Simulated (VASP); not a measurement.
# MgF₂: zone-centre modes as displacements

Sellaite (MgF₂), tetragonal, space group P4₂/mnm (No. 136). The arrows show how the atoms move in three of the vibrations at the zone centre; half a period later all arrows turn round. Modes computed with PBEsol in VASP (8 × 8 × 12 k-points), at the computed lattice constants.

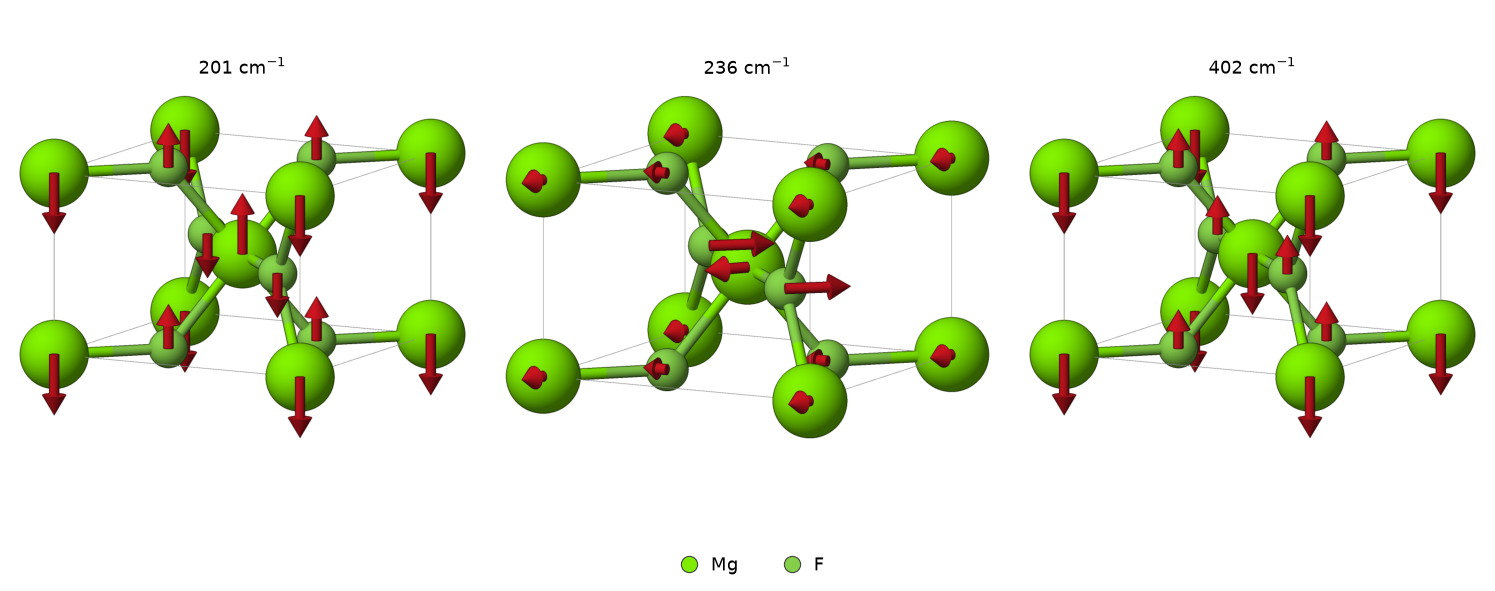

- The mode at 201 cm⁻¹: Mg has 55 % of the kinetic energy. It absorbs no infrared light.
- The mode at 236 cm⁻¹ is twofold, so the motion can also point elsewhere; in it F has 72 % of the kinetic energy. It absorbs infrared light.
- The mode at 402 cm⁻¹: Mg has 61 % of the kinetic energy. It absorbs infrared light.
- The electric field that a polar vibration sets up near the zone centre splits off a longitudinal mode at a higher frequency, which isn't drawn here.

Cost of the run (VASP, DFPT phonons and dielectric response, PBEsol, MgF2, 6 atoms, k-mesh 8×8×12, cutoff 560 eV): 6.6 min of wall time on 8 MPI ranks of AMD EPYC 7R43 (Zen 3), shared host.
